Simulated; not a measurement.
# As (R-3m, 2 atoms in the cell): in-plane stress against strain, fitted and tested on a withheld row

The database entry behind the starting cell differs from later determinations by our own check (old inner coordinate), so it need not match the best structure at ambient conditions.

System: As (R-3m, 2 atoms in the cell), 2 As in the cell. From the study “As (R-3m, 2 atoms in the cell) under biaxial strain in the (0001) plane, that of a and b”.

Method: DFT LDA, scalar-relativistic, plane waves, PAW; PAW set soft_1. Settings shared by all rows: cutoff 420 eV, 15×15×15 k-mesh. The PAW files were made for PBE; the program adapts parts of them to the functional of the run, but their partial waves stay those of PBE, an approximation that was not tested in this session. Only the zone centre was solved, so an instability at another wavevector cannot show here.

Stress is positive in compression; energies are extrapolated to zero smearing, and E0 is that at rest; the edges not held and the atoms are relaxed in each cell; all runs use 15×15×15 k points and Methfessel-Paxton smearing of 0.2 eV.

Computed values, one withheld:

```tsv
strain (%)	in-plane stress (GPa)
-4	4.20
-3	3.88
-2	3.11
-1	?
0	-0.01
1	-1.73
2	-3.36
3	-4.88
4	-6.29
```

Choose a law, fit it, and give the withheld in-plane stress (strain = -1 %).

**Law.** Hooke's law makes the stress proportional to the strain at first, and higher-order elasticity bends the line, so a cubic is fitted; stress is positive in compression. In symbols, σ = c0 + c1 x + c2 x² + c3 x³, x in %, with in-plane stress in GPa.

**Fit.** Least squares on 8 rows gives c0 = 0.073342, c1 = -1.7006, c2 = -0.06764 and c3 = 0.024643.

```tsv
strain (%)	computed	fit	computed − fit
-4	4.20	4.216	-0.016
-3	3.88	3.901	-0.021
-2	3.11	3.007	0.103
0	-0.01	0.073	-0.083
1	-1.73	-1.670	-0.060
2	-3.36	-3.401	0.041
3	-4.88	-4.972	0.092
4	-6.29	-6.234	-0.056
```

The slope at zero strain gives a biaxial modulus of −100 c1 = 170 GPa in the (0001) plane, that of a and b.

**Prediction.** At strain = -1 % the law predicts 1.682 GPa. The computed value is 1.75 GPa, 0.068 above the prediction (4.1 % of it). The row lies between fitted rows, so this is an interpolation. The miss is about equal to the rms residual of the fit, 0.066.

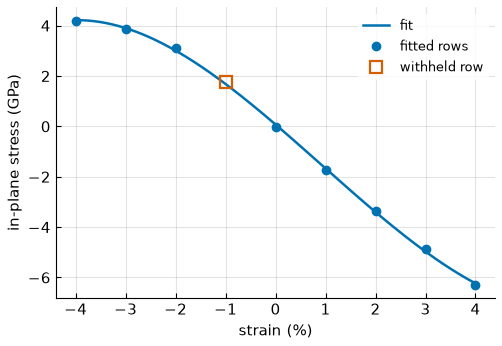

The rows, the fitted law and the withheld row.

Wall times in the study that this comes from, which may hold more runs than are used here (LDA, As, 2 atoms, k-mesh 15×15×15, cutoff 420 eV), all on 4 threads of Arm Neoverse V1, shared host:

| run | runs | wall time |
| --- | --- | --- |
| cell relaxation | 10 | 16 to 28 s each |
| DFPT phonons | 9 | 59 to 60 s each |

[Logs are printed without paths, hosts, clocks, repeated set-up lines and the standing remarks that a program may print on its own settings, such as how far it seeks lower states.]

[Hosts, paths, dates, database ids (printed as entryN), source tags and the programs' standing remarks are cut or masked in the printed files.]
